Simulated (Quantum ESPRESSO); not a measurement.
# X-ray absorption near the Y L₃ edge of YAu

YAu, cubic, space group Pm3̄m (No. 221), with a = 3.559 Å. The absorbing Y atom has eight Au at 3.08 Å and six Y at 3.56 Å as nearest neighbours. The Y L₃ edge was computed with LDA in Quantum ESPRESSO's XSpectra, from dipole transitions into the empty bands. One of the 8 atoms of the repeated cell carries a core hole, and the excited electron sits in the lowest empty state. Each line is drawn as a Lorentzian of 0.75 eV half width that widens to 1.75 eV at 25 eV.

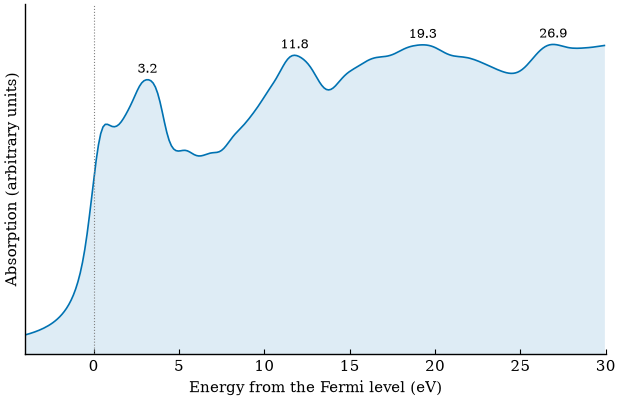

## Exercises

1. Which states does this edge probe?

## Answers

1. An L₃ edge shows transitions from the 2p level into empty d and, weakly, s states on the absorbing atom.

Only the L₃ part is shown: the L₂ edge isn't added. The holes repeat every 6.2 Å, close enough that they may still act on each other.

Wall times of the underlying runs (LDA, YAu, cutoff 41 Ry), all on 4 MPI ranks of Intel Xeon Platinum 8488C (Sapphire Rapids), shared host:

| program | run | atoms | k-mesh | core hole | wall time |
| --- | --- | --- | --- | --- | --- |
| Quantum ESPRESSO's pw.x | SCF | 2 | 8×8×8 | – | 6.9 s |
| Quantum ESPRESSO's pw.x | SCF | 8 | 5×5×5 | XCH | 36 s |
| Quantum ESPRESSO's xspectra.x | absorption spectrum | 8 | 5×5×5 | XCH | 3.7 min |

Each time is that of one step. Some steps read the files of earlier runs, which need not all be listed here.

[This study's Quantum ESPRESSO runs used version 7.5.]
